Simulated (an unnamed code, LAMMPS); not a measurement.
# Liquid HfO2 at 3173 K (129 atoms): from LDA to hybrid functionals

Wanted: a ladder of functionals for liquid HfO2 at 3173 K (129 atoms) at one geometry.

Method: Kohn-Sham DFT, PBE, PAW (set soft_2), plane waves, in the unnamed code.

**Experiments to compare with.** A levitated bead of pure HfO2 was melted with a laser at 3173 K and the Hf-O distance was read from the X-ray pair distribution function (“The Structure of Liquid and Amorphous Hafnia”, 2017, PMC5706237): nearest Hf–O distance 2.05 Å at 3173 K; nearest Hf–Hf distance 3.67 Å at 3173 K; number of O about Hf 7 at 3173 K (by X-ray diffraction, two-Gaussian fit to T_X(r)).

## (1) The starting structure

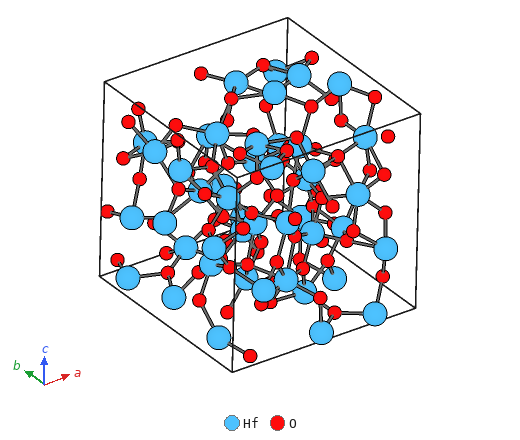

Start, viewed from a free direction; hafnium blue, oxygen red. Bonds to atoms that aren't drawn are left out. Some periodic images of atoms are drawn too.

The cell holds 129 atoms: 43 Hf and 86 O. Cell: a = 12.261 Å, b = 12.261 Å, c = 12.261 Å, α = 90.0°, β = 90.0°, γ = 90.0°. 129 atoms (43 Zr, 86 O) placed at random at 4.77 g/cm³, melted at 4500 K for 20 ps at fixed volume with the Morse and Coulomb pair potential with partial charges (Pedone, Malavasi, Menziani, Cormack and Segre, J. Phys. Chem. B 110, 11780 (2006)). Snapshot at the end of a hold of 20 ps at 3173 K and fixed volume. Then Zr was replaced by Hf (the potential has no terms for the new elements, so the cell is a start for a DFT relaxation).

What the set-up can't give: The starting topology of bonds comes from the classical model, and needn't be the one that DFT or experiment would give. The Brillouin zone is sampled at Γ only, in a cell whose shortest periodic width is 12 Å. The levels lack spin–orbit coupling, which is large for the heavy elements here.

## (2) The classical run that made the cell

A classical potential makes the cell.

This step: classical MD, Morse and Coulomb pair potential with partial charges (Pedone, Malavasi, Menziani, Cormack and Segre, J. Phys. Chem. B 110, 11780 (2006)) (LAMMPS 22 Jul 2025 - Update 4).

Contents of in.lmp:

```
# melt-quench of Zr43O86
units metal
atom_style charge
boundary p p p
region box block 0 12.2605 0 12.2605 0 12.2605
create_box 2 box
mass 1 91.2240   # Zr
mass 2 15.9990   # O
create_atoms 1 random 43 32367 NULL overlap 1.5 maxtry 2000
create_atoms 2 random 86 32374 NULL overlap 1.5 maxtry 2000
pair_style hybrid/overlay pedone 5.5 coul/long 8.0
pair_coeff * * coul/long
pair_coeff 1 2 pedone 0.206237 2.479675 2.436997 1   # Zr-O
pair_coeff 2 2 pedone 0.042395 1.379316 3.618701 22   # O-O
set type 1 charge 2.4
set type 2 charge -1.2
kspace_style pppm 1.0e-4
neigh_modify delay 0 every 1 check yes
thermo_style custom step time temp pe press density
thermo_modify norm yes
timestep 0.002
thermo 100
min_style cg
minimize 1e-4 1e-4 200 2000
reset_timestep 0
velocity all create 4500 32368 mom yes dist gaussian
fix lim all nve/limit 0.05
fix lan all langevin 4500 4500 0.2 32369 zero yes
thermo 500
run 1000 post no
unfix lim
unfix lan
thermo 1666
fix md all nvt temp 4500 4500 0.2
run 10000 post no
unfix md
thermo 1666
fix md all nvt temp 4500 3173 0.2
run 5000 post no
unfix md
compute msd all msd com yes
thermo 2500
fix md all nvt temp 3173 3173 0.2
run 10000 post no
print "== T3173: mean square displacement over the hold $(c_msd[4]:%.2f) A^2"
unfix md
uncompute msd
write_dump all custom T3173.dump id type xs ys zs modify sort id
```

On the command line:

```console
$ lmp -in in.lmp -log none -nocite
```

Numbers of over 12 decimals in the logs are rounded to 6 here.

The log of the run:

```text
LAMMPS (22 Jul 2025 - Update 4)
Created orthogonal box = (0 0 0) to (12.2605 12.2605 12.2605)
Created 43 atoms
Created 86 atoms
PPPM initialization ...
  G vector (1/distance) = 0.39195022
  grid = 15 15 15
  estimated relative force accuracy = 4.0879909e-05
   Step          Time           Temp          PotEng         Press         Density
         0   0              0             -2.1399211      1134659        4.7739869
        82   0.164          0             -14.994735     -26941.105      4.7739869
Minimization stats:
  Stopping criterion = energy tolerance
  Energy initial, next-to-last, final =
     -2.13992108314599   -14.993361140038  -14.9947345476445
  Force two-norm initial, final = 385.82188 2.4683633
  Iterations, force evaluations = 82 107
   Step          Time           Temp          PotEng         Press         Density
[... 8 lines left out ...]
      4998   9.996          4156.8516     -14.469507      17989.648      4.7739869
      6664   13.328         4480.2089     -14.4242        17986.362      4.7739869
      8330   16.66          4430.927      -14.334046      60311.623      4.7739869
      9996   19.992         4750.4404     -14.450231      68824.863      4.7739869
[... 1 line left out ...]
   Step          Time           Temp          PotEng         Press         Density
[... 5 lines left out ...]
   Step          Time           Temp          PotEng         Press         Density
[... 2 lines left out ...]
     20000   40             3350.129      -14.674149      4549.6261      4.7739869
     22500   45             3611.486      -14.563167     -5613.0888      4.7739869
     25000   50             2912.8082     -14.611116     -14335.803      4.7739869
     26000   52             2995.5918     -14.693945     -1049.8144      4.7739869
== T3173: mean square displacement over the hold 34.09 A^2
```

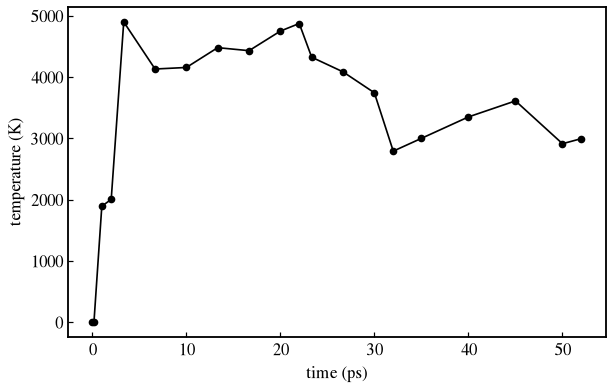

Temperature against time.

## (3) Plane-wave single point

The first run fixes the reference, at a cutoff of 420 eV.

Contents of input.yaml:

```yaml
crystal:
  lattice:
    - [12.2605, 0.0, 0.0]
    - [0.0, 12.2605, 0.0]
    - [0.0, 0.0, 12.2605]
  atoms:
    - { symbol: Hf, position: [0.2232, 0.04403, 0.95564] }
    - { symbol: Hf, position: [0.77941, 0.00183, 0.04293] }
    - { symbol: Hf, position: [0.0466, 0.16772, 0.08012] }
    - { symbol: Hf, position: [0.37264, 0.41479, 0.15688] }
    - { symbol: Hf, position: [0.20918, 0.34344, 0.65773] }
    - { symbol: Hf, position: [0.40713, 0.16528, 0.25952] }
    - { symbol: Hf, position: [0.84973, 0.70416, 0.89813] }
    - { symbol: Hf, position: [0.52526, 0.65665, 0.23338] }
    - { symbol: Hf, position: [0.77295, 0.14164, 0.5895] }
    - { symbol: Hf, position: [0.896, 0.94027, 0.78451] }
    - { symbol: Hf, position: [0.03763, 0.47214, 0.79228] }
    - { symbol: Hf, position: [0.19687, 0.95107, 0.64616] }
    - { symbol: Hf, position: [0.52455, 0.14393, 0.79023] }
    - { symbol: Hf, position: [0.14111, 0.36407, 0.3295] }
    - { symbol: Hf, position: [0.18579, 0.03065, 0.34577] }
    - { symbol: Hf, position: [0.30373, 0.68013, 0.49706] }
    - { symbol: Hf, position: [0.41046, 0.16991, 0.54958] }
    - { symbol: Hf, position: [0.61388, 0.56489, 0.95581] }
    - { symbol: Hf, position: [0.79736, 0.7715, 0.52165] }
    - { symbol: Hf, position: [0.60157, 0.28711, 0.07331] }
    - { symbol: Hf, position: [0.31153, 0.78534, 0.15026] }
    - { symbol: Hf, position: [0.6085, 0.36046, 0.78479] }
    - { symbol: Hf, position: [0.49584, 0.01332, 0.03403] }
    - { symbol: Hf, position: [0.40475, 0.40254, 0.43596] }
    - { symbol: Hf, position: [0.8701, 0.37586, 0.26939] }
    - { symbol: Hf, position: [0.02753, 0.80801, 0.38685] }
    - { symbol: Hf, position: [0.32688, 0.59664, 0.8227] }
    - { symbol: Hf, position: [0.64028, 0.29376, 0.36054] }
    - { symbol: Hf, position: [0.5522, 0.61768, 0.5985] }
    - { symbol: Hf, position: [0.88248, 0.24613, 0.79525] }
    - { symbol: Hf, position: [0.60546, 0.91225, 0.30731] }
    - { symbol: Hf, position: [0.85598, 0.41066, 0.99718] }
    [... 91 atom lines left out ...]
    - { symbol: O, position: [0.21674, 0.4784, 0.75005] }
    - { symbol: O, position: [0.16872, 0.49427, 0.21481] }
    - { symbol: O, position: [0.31236, 0.32792, 0.28915] }
    - { symbol: O, position: [0.31686, 0.11684, 0.40416] }
    - { symbol: O, position: [0.94338, 0.26381, 0.97322] }
    - { symbol: O, position: [0.52519, 0.27231, 0.89842] }
kpoints:
  mp_grid: { grid: [1, 1, 1] }
hamiltonian:
  xc: pbe
scf:
  occupations: { method: fermi_dirac, width: 0.273 }
output:
  forces: true
  stress: true
  populations: true
  dos:
    method: { smearing: { sigma: 0.08 } }
    de: 0.1
    projected: { site_lists: { Hf: [Hf], O: [O] } }
  eigenvalues: true
  write_density: true
  write_potential: true
  volumetric_format: npy
```

On the command line:

```console
$ dft run input.yaml --threads 6 --pin off --max-ram 102400MiB --backend cuda --events-out ev --progress --plain --runs-dir out
```

The log of the run:

```text
band count auto-derived: 1038 (N_el = 1634.0; filled up to band 817; 981 by the electrons, moments and atoms)
Engine: dft, x86_64-unknown-linux-gnu
Pseudopotentials: kind: paw
Pseudopotential: Hf, paw, valence charge 26, recommended cutoff 420 eV (normal), Hf.paw
Pseudopotential: O, paw, valence charge 6, recommended cutoff 420 eV (normal), O.paw
[... 5 lines on functional and potentials left out ...]
device memory: the entry about to start is reckoned to put 6.7 GiB on a device that reports 54.8 GiB free
GPU FFT provider: cuFFT
GPU libraries: cuBLAS 13.8.2, cuFFT 12.4.0, cuSOLVER 12.3.4
Crystal: 129 atoms, lattice volume = 1842.997 Å³
Basis set: ecut = 420 eV, 36041 PW (Γ), exchange–correlation on 180×180×180 points (8 copies of the dense FFT grid, shifted against one another)
Bands: 1038, of which v1, the nominal top of the filled ones, is band 817 counted from 1 (816 counted from 0)
Symmetry: 1 space group operations
Space group: P1 (ITA 1), of the structure as read, at distance tolerance 1.2e-4 Å
k-points: 1
[... 5 lines on functional and potentials left out ...]
Initial density: superposition of atomic densities (neutral atoms: chi_scale 0, normalization atom), corrected by the library's trained network
Initial wavefunctions: pseudopotential atomic-orbital guess
GPU buffer pool allocated for 729000 grid points (all kernels)
GPU transforms: local potential and band sums: pruned to the plane-wave sphere, on 81×81×81
Functional: x = pbe(κ = 0.804, μ = 0.219515), c = pbe(β = 0.066725)
SCF iter   1: F=—  HF=-724979.932775 eV  |F-HF|=—  |Δ(HF+E_count)|=         —  Δρ=5.17e-3  dr2=5.73e-1  ethr=1.77e-3  ⟨swp⟩=5.0  Hψ=3196  notcnv=0
preconditioner: auto → Resta (q_TF=auto, 2.674 Å⁻¹)  ε∞=4.6  [insulator: Δε(μ)=1.511 eV  Ē_g=17.814 eV  σ=0.273 eV  W_gap=0.88  n_scr=618 (ndim 8)  ℏωp=34.0 eV  f_vac=0.137  D(μ)=2.66/eV (n_scr^D=0)  ε∞_Penn≈4.6]
SCF iter   2: F=—  HF=-724979.865000 eV  |F-HF|=—  |Δ(HF+E_count)|=   6.78e-2  Δρ=2.78e-3  dr2=1.11e-1  ethr=3.51e-5  ⟨swp⟩=2.0  Hψ=1817  notcnv=0
SCF iter   3: F=—  HF=-724979.867032 eV  |F-HF|=—  |Δ(HF+E_count)|=   2.03e-3  Δρ=1.33e-3  dr2=4.17e-2  ethr=6.82e-6  ⟨swp⟩=2.0  Hψ=1619  notcnv=0
SCF iter   4: F=—  HF=-724979.875792 eV  |F-HF|=—  |Δ(HF+E_count)|=   8.76e-3  Δρ=6.58e-4  dr2=9.22e-3  ethr=2.55e-6  ⟨swp⟩=2.0  Hψ=1606  notcnv=0
SCF iter   5: F=—  HF=-724979.858322 eV  |F-HF|=—  |Δ(HF+E_count)|=   1.75e-2  Δρ=3.13e-4  dr2=2.10e-3  ethr=5.64e-7  ⟨swp⟩=2.0  Hψ=1619  notcnv=0
SCF iter   6: F=—  HF=-724979.858585 eV  |F-HF|=—  |Δ(HF+E_count)|=   2.63e-4  Δρ=1.74e-4  dr2=6.14e-4  ethr=1.29e-7  ⟨swp⟩=2.0  Hψ=1606  notcnv=0
SCF iter   7: F=—  HF=-724979.858614 eV  |F-HF|=—  |Δ(HF+E_count)|=   2.88e-5  Δρ=5.85e-5  dr2=7.43e-5  ethr=3.76e-8  ⟨swp⟩=2.0  Hψ=1637  notcnv=0
SCF iter   8: F=—  HF=-724979.874818 eV  |F-HF|=—  |Δ(HF+E_count)|=   1.62e-2  Δρ=3.76e-5  dr2=2.96e-5  ethr=4.55e-9  ⟨swp⟩=2.0  Hψ=1890  notcnv=0
SCF iter   9: F=—  HF=-724979.874826 eV  |F-HF|=—  |Δ(HF+E_count)|=   8.14e-6  Δρ=1.42e-5  dr2=4.80e-6  ethr=1.81e-9  ⟨swp⟩=2.0  Hψ=1860  notcnv=0
SCF iter  10: F=—  HF=-724979.874829 eV  |F-HF|=—  |Δ(HF+E_count)|=   3.39e-6  Δρ=8.23e-6  dr2=1.49e-6  ethr=2.94e-10  ⟨swp⟩=2.0  Hψ=1660  notcnv=0
SCF iter  11: F=—  HF=-724979.874830 eV  |F-HF|=—  |Δ(HF+E_count)|=   5.64e-7  Δρ=4.78e-6  dr2=5.07e-7  ethr=9.11e-11  ⟨swp⟩=2.0  Hψ=1893  notcnv=0
SCF iter  12: F=—  HF=-724979.874830 eV  |F-HF|=—  |Δ(HF+E_count)|=   2.09e-7  Δρ=2.22e-6  dr2=1.21e-7  ethr=3.10e-11  ⟨swp⟩=2.0  Hψ=1861  notcnv=0
SCF iter  13: F=-724979.874830 eV  HF=-724979.874830 eV  |F-HF|=3.47e-8  |Δ(HF+E_count)|=   6.45e-8  Δρ=1.86e-6  dr2=6.91e-8  ethr=6.12e-12  ⟨swp⟩=13.0  Hψ=7370  notcnv=0
SCF 1 converged in 13 iterations: F = -724979.874830 eV  dr2 = 6.91e-8
  greatest PAW one-centre occupation: 0.999 electrons in one spin orbital (limit 2), on the Hf atom at site 14 (counted from 0), in its partial waves of l = 0
SCF converged after 13 iterations
Free energy (F): -724979.874830 eV
Harris-Foulkes:  -724979.874830 eV  (|F-HF|=3.47e-8)
Internal energy: -724978.836381 eV  (E = F + TS)
E sigma→0 (E₀):  -724979.355605 eV
Entropy (-TS):   -1.038450 eV (-8.050 meV/atom)
Fermi energy:    12.341423 eV
--- Per-component energies (eV) ---
  E_band       = -6384.230511
  E_kinetic    = 32892.611897
  E_local      = -309093.519706  (includes V_loc(G=0)·N_el)
  E_nonlocal   = -49350.512623
  E_hartree    = 140136.663414
  E_xc         = -19148.867960
  E_vxc        = -19410.922934  (∫ρ·V_xc dr)
  E_paw        = -311402.473251  (= ΣΔE_a)
  E_vpaw       = 58304.572732  (= ΣTr[D̂ρ^β])
  E_aug_tail   = 0.209740  (compensation charges beyond the density's cutoff)
  E_ewald      = -209012.947892
  E_smearing   = -1.038450  (= −TS)
  E_closure    = -0.000000  (closes the sum)
  Σ components = -724979.874830   (vs F -724979.874830, Δ=0.00e0)
--- Forces (eV/Å), atoms counted from 1 ---
  atom   1  Hf    -0.56363102    -2.65723452    -1.76509472
  atom   2  Hf     0.52493374     0.18147533     0.63854457
  atom   3  Hf    -2.30161417     0.66251045     1.67364821
  atom   4  Hf    -0.31643772     4.42150212     0.05014908
  atom   5  Hf     0.90706561     0.44418698     1.14862487
  atom   6  Hf    -3.07789876    -0.68452259     1.22060990
  atom   7  Hf     1.25962533     0.86229224     0.30643858
  atom   8  Hf    -0.04408081    -1.47901659     1.20112363
  atom   9  Hf    -2.04395438     0.77555984    -3.96423258
  atom  10  Hf    -0.16437817    -1.82806354    -1.09785467
  atom  11  Hf    -0.07433927     1.43158219     0.74850238
  atom  12  Hf     0.37982829     1.39912916    -0.25796665
  atom  13  Hf     0.09324447    -2.60075133    -0.86447709
  atom  14  Hf    -0.65660198    -1.93497918     0.61868466
[...]
atom 128  O     -0.94623179    -0.18889534    -0.46183124
  atom 129  O     -0.79903970    -1.11159459     1.42190051
  max |Σ_I F_I| component: 1.75e-4 eV/Å
--- Stress (GPa, compression-positive) ---
      -11.470399      -0.726033      -0.588134
       -0.726033      -8.024665      -0.603756
       -0.588134      -0.603756      -8.577046
  P = ⅓ Tr σ = -9.3574 GPa (-93.574 kbar)
--- Band table (eV) ---
  k-point 0: bands = ["-51.7850", "-51.7047", "-51.6566", "-51.6301", [... 1022 levels ...], "19.3157", "19.3453", "19.3909", "19.4425", "19.4723", "19.5399", "19.5831", "19.6410", "19.6649", "19.7439", "19.7659", "19.7954"]
--- Löwdin populations: 129 sites ---
  site symbol       q [e]
     0     Hf     24.5908
     1     Hf     24.4603
     2     Hf     24.4479
[...]
128      O      6.6478
  spilling = 0.002912 (of n_electrons = 1634.000000)
```

Run time: 6.2 s. Hardware: 1 × NVIDIA H100 80GB HBM3 with 6 threads of AMD EPYC 7R13 (Zen 3), shared host; peak memory 1.4 GiB.

Reading the cycles: dr2 is the Hartree energy of the density residual (eV), the measure of convergence; HF is the Harris–Foulkes estimate of the energy, which meets the free energy F at convergence.

That memory is the host's; the program planned up to 6.7 GiB on the GPU.

Numbers from this run:

* free energy: -724979.8748 eV
* free energy per atom: -5619.9990 eV/atom
* SCF cycles: 13
* pressure: -9.357 GPa
* r.m.s. force component: 1.403 eV/Å
* longest force: 6.029 eV/Å
* Fermi energy: 12.34 eV
* gap (highest filled to lowest empty level): 1.536 eV
* levels partly filled by over 2 per cent: 5
* spilling of the projection: 0.002912

The r.m.s. force component of 1.4 eV/Å and the pressure of -9.4 GPa set the scale for the differences below.

[end of part 1 of 4]

[Logs are printed without paths, hosts, clocks, repeated set-up lines and the standing remarks that a program may print on its own settings, such as how far it seeks lower states.]

[Hosts, paths, dates, database ids (printed as entryN), source tags and the programs' standing remarks are cut or masked in the printed files.]
